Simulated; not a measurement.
# LaMn₇O₁₂: magnetic order against temperature

LaMn₇O₁₂ in the monoclinic space group C2/m; a = 10.709 Å, b = 7.570 Å, c = 7.610 Å and β = 134.7°. Classical Heisenberg spins (448 of them), simulated by Monte Carlo with exchange couplings computed with PBEsol with a Hubbard term (U − J = 4.0 eV on Mn, a chosen value on which the result depends).

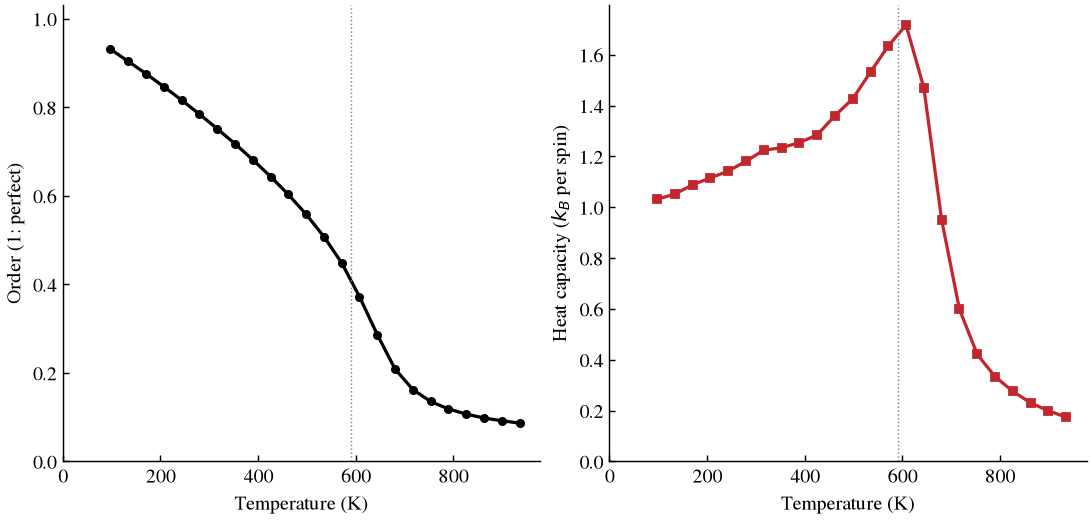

The heat capacity peaks near 590 K, where the ferromagnetic order breaks down; the grid of temperatures makes this uncertain by some 36 K. Mean-field theory with the same couplings puts the transition at 807 K, about 40 % higher, because it leaves out the fluctuations of neighbouring spins. Couplings and temperature belong to the order that was computed; the real material may order differently. Above the peak a little order remains because the simulated piece of crystal is finite, and the scatter of the points is statistical. Towards low temperature the heat capacity tends to one k_B per spin, not to zero: the spins are classical vectors.

Measured cost: 52 min on 16 threads of Arm Neoverse V1, shared host (SCF, exchange couplings and bands, from a saved state, PBEsol+U, spin-polarised, LaMn7O12, 20 atoms, k-mesh 4×4×4, cutoff 420 eV). The earlier runs whose files it reads are not counted.
